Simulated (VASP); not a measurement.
# Sb2Os: cell size against the level of theory, part 2 of 3

How close do the usual functionals, with and without dispersion, come to the cell of Sb2Os? The start is a cell from a database of measured crystal structures.

VASP 6.6.1, plane waves and PAW; the level of theory is named at each step.

So far. Step 2 (Relaxation with PBEsol): It ends with a largest force of 0.004 eV/Å and a pressure of 0.01 GPa. The volume lies +0.2 % from that of the database's start. The conventional cell has a = 5.958, b = 6.687 and c = 3.203 Å.

## 3. Relaxation with LDA

This step: LDA; plane waves and PAW (Sb, Os) (VASP 6.6.1).

LDA, the lowest rung, knows the local density alone.

File INCAR:

```
SYSTEM = Sb2Os
PREC = Accurate
ENCUT = 520
EDIFF = 1E-06
NELM = 100
ISMEAR = -1
SIGMA = 0.05
LREAL = .FALSE.
ALGO = Normal
GGA = CA
NBANDS = 24
LASPH = .TRUE.
LORBIT = 11
LWAVE = .FALSE.
LCHARG = .FALSE.
KPAR = 2
IBRION = 2
NSW = 60
ISIF = 3
EDIFFG = -0.01
```

File POSCAR:

```
Sb2Os
1.0
    5.9381000000      0.0000000000      0.0000000000
    0.0000000000      6.6961000000      0.0000000000
    0.0000000000      0.0000000000      3.2044000000
Sb Os
4 2
Direct
    0.1804500000      0.3588900000      0.0000000000
    0.8195500000      0.6411100000      0.0000000000
    0.6804500000      0.1411100000      0.5000000000
    0.3195500000      0.8588900000      0.5000000000
    0.0000000000      0.0000000000      0.0000000000
    0.5000000000      0.5000000000      0.5000000000
```

File KPOINTS:

```
Automatic mesh
0
Gamma
4 4 7
0 0 0
```

PAW data sets: Sb and Os (PBE family, release 64).

The run is started by

```
mpirun -np 2 vasp_std
```

What it wrote:

```text
[banner, memory and clock lines left out]
running    2 mpi-ranks, on    1 nodes
 distrk:  each k-point on    1 cores,    2 groups
 distr:  one band on    1 cores,    1 groups

 POSCAR found type information on POSCAR SbOs
 POSCAR found :  2 types and       6 ions
 [... a notice as in an earlier step ...]

 LDA part: xc-table for (Slater(with rela. corr.)+CA(PZ))
 , standard interpolation
 POSCAR, INCAR and KPOINTS ok, starting setup
 FFT: planning ... GRIDC
 FFT: planning ... GRID_SOFT
 FFT: planning ... GRID
 WAVECAR not read
 entering main loop
       N       E                     dE             d eps       ncg     rms          rms(c)
DAV:   1     0.215049587647E+03    0.21505E+03   -0.13783E+04  1728   0.127E+03
DAV:   2    -0.265641266150E+02   -0.24161E+03   -0.23030E+03  2064   0.301E+02
DAV:   3    -0.457678322033E+02   -0.19204E+02   -0.18799E+02  2320   0.845E+01
DAV:   4    -0.461934257760E+02   -0.42559E+00   -0.42336E+00  2120   0.137E+01
DAV:   5    -0.462052920471E+02   -0.11866E-01   -0.11857E-01  2352   0.208E+00    0.182E+01
DAV:   6    -0.453578591569E+02    0.84743E+00   -0.21341E+00  2720   0.937E+00    0.695E+00
DAV:   7    -0.450937146135E+02    0.26414E+00   -0.10187E+00  2432   0.648E+00    0.529E+00
DAV:   8    -0.449990059298E+02    0.94709E-01   -0.29563E-01  2376   0.412E+00    0.312E-01
DAV:   9    -0.449991802884E+02   -0.17436E-03   -0.18301E-02  2168   0.749E-01    0.241E-01
DAV:  10    -0.449987845433E+02    0.39575E-03   -0.11998E-03  2048   0.223E-01    0.110E-01
DAV:  11    -0.449987507301E+02    0.33813E-04   -0.18123E-04  2432   0.751E-02    0.446E-02
DAV:  12    -0.449987476106E+02    0.31195E-05   -0.11448E-05  2416   0.194E-02    0.963E-03
DAV:  13    -0.449987474143E+02    0.19632E-06   -0.10369E-06  1184   0.646E-03
   1 F= -.44998747E+02 E0= -.44998465E+02  d E =-.449987E+02
 curvature:   0.00 expect dE= 0.000E+00 dE for cont linesearch  0.000E+00
 trial: gam= 0.00000 g(F)=  0.589E-02 g(S)=  0.296E-01 ort = 0.000E+00 (trialstep = 0.100E+01)
 search vector abs. value=  0.355E-01
 bond charge predicted
       N       E                     dE             d eps       ncg     rms          rms(c)
DAV:   1    -0.450783995718E+02   -0.79652E-01   -0.20760E+00  1776   0.795E+00    0.281E+00
DAV:   2    -0.450052419124E+02    0.73158E-01   -0.39939E-01  2472   0.463E+00    0.625E-01
DAV:   3    -0.449913164534E+02    0.13925E-01   -0.59699E-02  2416   0.187E+00    0.557E-01
DAV:   4    -0.449874816132E+02    0.38348E-02   -0.15786E-02  1960   0.622E-01    0.123E-01
DAV:   5    -0.449872759108E+02    0.20570E-03   -0.12173E-03  2392   0.277E-01    0.110E-01
DAV:   6    -0.449872824751E+02   -0.65644E-05   -0.87414E-05  2128   0.568E-02    0.189E-02
DAV:   7    -0.449872790821E+02    0.33930E-05   -0.18487E-05  2600   0.346E-02    0.617E-03
DAV:   8    -0.449872790625E+02    0.19596E-07   -0.15742E-06  1144   0.856E-03
   2 F= -.44987279E+02 E0= -.44986983E+02  d E =0.114684E-01
[...]
3 F= -.45005610E+02 E0= -.45005324E+02  d E =-.686227E-02
[...]
4 F= -.45007266E+02 E0= -.45006981E+02  d E =-.165660E-02
[...]
5 F= -.45007274E+02 E0= -.45006989E+02  d E =-.166451E-02
[...]
6 F= -.45007430E+02 E0= -.45007146E+02  d E =-.155415E-03
 trial-energy change:   -0.000155  1 .order   -0.000154   -0.000555    0.000247
 step:   0.6154(harm=  0.6154)  dis= 0.00106  next Energy=   -45.007466 (dE=-0.192E-03)
 bond charge predicted
       N       E                     dE             d eps       ncg     rms          rms(c)
DAV:   1    -0.450074942697E+02   -0.64546E-04   -0.21726E-03  1808   0.270E-01    0.275E-02
DAV:   2    -0.450074763756E+02    0.17894E-04   -0.81675E-05  2240   0.583E-02    0.168E-02
DAV:   3    -0.450074675160E+02    0.88595E-05   -0.22114E-05  2152   0.270E-02    0.384E-03
DAV:   4    -0.450074677175E+02   -0.20148E-06   -0.31061E-06  1616   0.121E-02
   7 F= -.45007468E+02 E0= -.45007183E+02  d E =-.193522E-03
 curvature:  -0.37 expect dE=-0.110E-04 dE for cont linesearch -0.173E-07
 trial: gam= 0.04174 g(F)=  0.399E-05 g(S)=  0.259E-04 ort = 0.592E-05 (trialstep = 0.835E+00)
 search vector abs. value=  0.316E-04
 reached required accuracy - stopping structural energy minimisation
```

Run time: 78 s. Hardware: 2 MPI ranks of Intel Xeon 6975P-C (Granite Rapids), shared host; peak memory 0.5 GiB.

From OUTCAR (step 3):

```text
 Found     36 irreducible k-points:

   NELECT =      36.0000    total number of electrons

 E-fermi :   8.7548

 k-point     1 :       0.0000    0.0000    0.0000
  band No.  band energies     occupation
    ...
     14       6.8836      2.00000
     15       7.4238      2.00000
     16       8.1343      1.99999
     17       8.1715      1.99998
     18       8.1734      1.99998
     19      10.8129      0.00000
     20      11.0961      0.00000
     21      12.0489      0.00000
     22      12.5408      0.00000
     23      13.0961      0.00000
    ...

 k-point     2 :       0.2500    0.0000    0.0000
  band No.  band energies     occupation
    ...
     14       6.9117      2.00000
     15       7.9014      2.00000
     16       7.9678      2.00000
     17       8.0614      2.00000
     18       8.1179      1.99999
     19      11.1281      0.00000
     20      11.4057      0.00000
     21      11.5611      0.00000
     22      12.4647      0.00000
     23      13.4814      0.00000
    ...

  Total       -0.0317221     -0.0010482      0.0470021      0.0000000      0.0000000      0.0000000
  in kB       -0.4021971     -0.0132898      0.5959288      0.0000000      0.0000000      0.0000000
  external PRESSURE =       0.0601473 kB  Pullay stress =       0.0000000 kB

  energy-cutoff  :      520.00
  volume of cell :      126.37
      direct lattice vectors                 reciprocal lattice vectors
     5.936680726  0.000000000  0.000000000     0.168444295 -0.000000000  0.000000000
     0.000000000  6.664505469  0.000000000    -0.000000000  0.150048643  0.000000000
     0.000000000  0.000000000  3.193904783     0.000000000  0.000000000  0.313096372

 POSITION                                       TOTAL-FORCE (eV/Angst)
 -----------------------------------------------------------------------------------
      1.07584      2.38286      0.00000         0.000660     -0.004500      0.000000
      4.86084      4.28165      0.00000        -0.000660      0.004500     -0.000000
      4.04418      0.94940      1.59695         0.000660      0.004500      0.000000
      1.89250      5.71511      1.59695        -0.000660     -0.004500     -0.000000
      0.00000      0.00000      0.00000        -0.000000      0.000000      0.000000
      2.96834      3.33225      1.59695        -0.000000      0.000000      0.000000
 -----------------------------------------------------------------------------------
    total drift:                               -0.000000      0.000000     -0.000000

  FREE ENERGIE OF THE ION-ELECTRON SYSTEM (eV)
  ---------------------------------------------------
  free  energy   TOTEN  =       -45.0074677175 eV

  energy  without entropy=      -45.0068989451  energy(sigma->0) =      -45.00718333

 total charge
# of ion       s       p       d       tot
------------------------------------------
    1        1.146   1.272   0.079   2.497
    2        1.146   1.272   0.079   2.497
    3        1.146   1.272   0.079   2.497
    4        1.146   1.272   0.079   2.497
    5        0.549   0.585   6.266   7.400
    6        0.549   0.585   6.266   7.400
--------------------------------------------------
tot          5.682   6.257  12.846  24.786

[... 9 parts as in an earlier step ...]

[... 5 further parts left out ...]
```

CONTCAR:

```
Sb2Os
   1.00000000000000
     5.9366807257597554    0.0000000000000000    0.0000000000000000
     0.0000000000000000    6.6645054685039948    0.0000000000000000
     0.0000000000000000    0.0000000000000000    3.1939047828218974
  Sb              Os
     4     2
Direct
     0.1812186139598212    0.3575445115473879    0.0000000000000000
     0.8187813860401789    0.6424554884526121    0.0000000000000000
     0.6812186139598211    0.1424554884526121    0.5000000000000000
     0.3187813860401788    0.8575445115473879    0.5000000000000000
     0.0000000000000000    0.0000000000000000    0.0000000000000000
     0.5000000000000000    0.5000000000000000    0.5000000000000000
```

The PAW data sets were made with PBE, though LDA sets exist; this is a small mismatch.

Relaxation path:

```
step  energy less that of the first step (eV)  largest force (eV/Å)  pressure (GPa)  volume (Å³)
   1                                   0.0000                0.1747           -1.30       127.41
   2                                   0.0115                0.0182            2.83       124.26
   3                                  -0.0069                0.1090            0.21       126.20
   4                                  -0.0085                0.0321           -0.02       126.39
   5                                  -0.0085                0.0289           -0.04       126.40
   6                                  -0.0087                0.0118            0.03       126.35
   7                                  -0.0087                0.0045            0.01       126.37
```

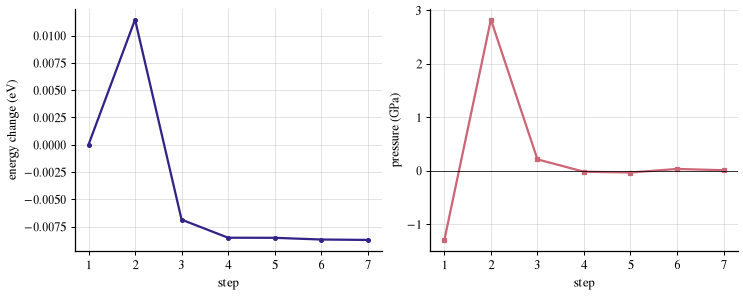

Energy and pressure along the relaxation.

```
conventional cell, symmetrised  before  after  change
                         a (Å)   5.938  5.937  -0.0 %
                         b (Å)   6.696  6.665  -0.5 %
                         c (Å)   3.204  3.194  -0.3 %
              volume (Å³/atom)   21.24  21.06  -0.8 %
```

The atoms that moved most (Å, as changes of fractional coordinates times the final cell):

```
atom      dx      dy     dz  length
 Sb4  -0.005  -0.009  0.000   0.010
 Sb2  -0.005   0.009  0.000   0.010
 Sb1   0.005  -0.009  0.000   0.010
 Sb3   0.005   0.009  0.000   0.010
```

The relaxed structure:

```xyz
6
Lattice="5.9367 0.0000 0.0000 0.0000 6.6645 0.0000 0.0000 0.0000 3.1939" Properties=species:S:1:pos:R:3 pbc="T T T"
Sb    1.0758    2.3829    0.0000
Sb    4.8608    4.2816    0.0000
Sb    4.0442    0.9494    1.5970
Sb    1.8925    5.7151    1.5970
Os    0.0000    0.0000    0.0000
Os    2.9683    3.3323    1.5970
```

Numbers from this step:

```yaml
free_energy_toten: -45.01 eV
energy_at_zero_smearing: -45.01 eV
fermi_energy: 8.755 eV
pressure: 0.006015 GPa
scf_cycles_over_all_ionic_steps: 46
gap_on_the_k_mesh: 0.4184 eV
least_direct_gap_on_the_k_mesh: 0.7780 eV
```

It ends at 21.06 Å³/atom, -0.8 % from the start, with 0.01 GPa left. The conventional cell has a = 5.937, b = 6.665 and c = 3.194 Å.

## 4. Relaxation with PBE

This step: PBE; plane waves and PAW (Sb, Os) (VASP 6.6.1).

PBE, the usual starting point, adds the gradient of the density.

INCAR: that of step 3 with these lines changed.

```diff
@@ -9,3 +9,3 @@
 ALGO = Normal
-GGA = CA
+GGA = PE
 NBANDS = 24
```

POSCAR is that of step 3.

KPOINTS is that of step 3.

The run is started by

```
mpirun -np 2 vasp_std
```

What it wrote:

```text
[banner, memory and clock lines left out]
running    2 mpi-ranks, on    1 nodes
[...]
LDA part: xc-table for (Slater+PW92), standard interpolation
 POSCAR, INCAR and KPOINTS ok, starting setup
[...]
entering main loop
       N       E                     dE             d eps       ncg     rms          rms(c)
DAV:   1     0.220227519014E+03    0.22023E+03   -0.13777E+04  1728   0.127E+03
DAV:   2    -0.205022433821E+02   -0.24073E+03   -0.22940E+03  2064   0.300E+02
DAV:   3    -0.395207885390E+02   -0.19019E+02   -0.18641E+02  2344   0.841E+01
DAV:   4    -0.399306714603E+02   -0.40988E+00   -0.40816E+00  2096   0.137E+01
[...]
DAV:  11    -0.390520411874E+02   -0.20365E-04   -0.13713E-04  2328   0.640E-02    0.379E-02
DAV:  12    -0.390520423710E+02   -0.11836E-05   -0.10469E-05  2224   0.183E-02    0.690E-03
DAV:  13    -0.390520420972E+02    0.27375E-06   -0.14695E-06  1208   0.817E-03
   1 F= -.39052042E+02 E0= -.39051832E+02  d E =-.390520E+02
[... from here on, the cycles between the ionic steps are left out ...]
   2 F= -.38909389E+02 E0= -.38909076E+02  d E =0.142653E+00
   3 F= -.39124168E+02 E0= -.39123949E+02  d E =-.721259E-01
   4 F= -.39124195E+02 E0= -.39123976E+02  d E =-.721525E-01
   5 F= -.39127075E+02 E0= -.39126838E+02  d E =-.288041E-02
   6 F= -.39127313E+02 E0= -.39127068E+02  d E =-.311881E-02
   7 F= -.39127662E+02 E0= -.39127406E+02  d E =-.348413E-03
   8 F= -.39127737E+02 E0= -.39127484E+02  d E =-.423806E-03
[...]
reached required accuracy - stopping structural energy minimisation
```

It took 1.8 min on 2 MPI ranks; peak memory 0.59 GiB; 3.5 min of CPU time.

OUTCAR, selected parts (step 4):

```text
  Total        0.0191517     -0.0274775     -0.0460627     -0.0000000      0.0000000      0.0000000
  in kB        0.2321666     -0.3330969     -0.5583966     -0.0000000      0.0000000      0.0000000
  external PRESSURE =      -0.2197756 kB  Pullay stress =       0.0000000 kB

 POSITION                                       TOTAL-FORCE (eV/Angst)
 -----------------------------------------------------------------------------------
      1.09218      2.41774      0.00000         0.004758      0.000769      0.000000
      4.91838      4.34255      0.00000        -0.004758     -0.000769     -0.000000
      4.09747      0.96240      1.62632         0.004758     -0.000769     -0.000000
      1.91310      5.79788      1.62632        -0.004758      0.000769      0.000000
      0.00000      0.00000      0.00000         0.000000      0.000000      0.000000
      3.00528      3.38014      1.62632         0.000000      0.000000      0.000000
 -----------------------------------------------------------------------------------
    total drift:                               -0.000000     -0.000000      0.000000

  FREE ENERGIE OF THE ION-ELECTRON SYSTEM (eV)
  ---------------------------------------------------
  free  energy   TOTEN  =       -39.1277371991 eV

  energy  without entropy=      -39.1272314251  energy(sigma->0) =      -39.12748431

[... 2 parts as in an earlier step ...]

[... 2 further parts left out ...]
[key lines of the parts left out:]
E-fermi :   8.4429
```

Step by step:

```
step  energy less that of the first step (eV)  largest force (eV/Å)  pressure (GPa)  volume (Å³)
   1                                   0.0000                0.1638            5.19       127.41
   2                                   0.1427                0.3241           -7.38       140.53
   3                                  -0.0721                0.1350           -0.10       132.02
   4                                  -0.0722                0.1337           -0.01       131.92
   5                                  -0.0750                0.0666            0.02       132.03
   6                                  -0.0753                0.0473            0.04       132.07
   7                                  -0.0756                0.0131           -0.05       132.21
   8                                  -0.0757                0.0048           -0.02       132.17
```

```
conventional cell, symmetrised  before  after  change
                         a (Å)   5.938  6.011  +1.2 %
                         b (Å)   6.696  6.760  +1.0 %
                         c (Å)   3.204  3.253  +1.5 %
              volume (Å³/atom)   21.24  22.03  +3.7 %
```

The atoms that moved most (Å, as changes of fractional coordinates times the final cell):

```
atom      dx      dy     dz  length
 Sb1   0.008  -0.008  0.000   0.011
 Sb2  -0.008   0.008  0.000   0.011
 Sb4  -0.008  -0.008  0.000   0.011
 Sb3   0.008   0.008  0.000   0.011
```

The relaxed structure:

```xyz
6
Lattice="6.0106 0.0000 0.0000 0.0000 6.7603 0.0000 0.0000 0.0000 3.2526" Properties=species:S:1:pos:R:3 pbc="T T T"
Sb    1.0922    2.4177    0.0000
Sb    4.9184    4.3425    0.0000
Sb    4.0975    0.9624    1.6263
Sb    1.9131    5.7979    1.6263
Os    0.0000    0.0000    0.0000
Os    3.0053    3.3801    1.6263
```

It ends at 22.03 Å³/atom, +3.7 % from the start, with -0.02 GPa left. The conventional cell has a = 6.011, b = 6.760 and c = 3.253 Å.

(Part 2 of 3 ends here.)

[Lines on the potential files, build, host, timing and source positions are cut from VASP's logs without a mark.]

[Logs are printed without paths, hosts, clocks, repeated set-up lines and the standing remarks that a program may print on its own settings, such as how far it seeks lower states.]

[Hosts, paths, dates, database ids (printed as entryN), source tags and the programs' standing remarks are cut or masked in the printed files.]

[A measured line is paired with the nearest computed mode of its activity, which favours agreement.]

[In band tables of VASP the shares of atoms and orbitals are scaled to a sum of 1 inside the atoms' spheres.]
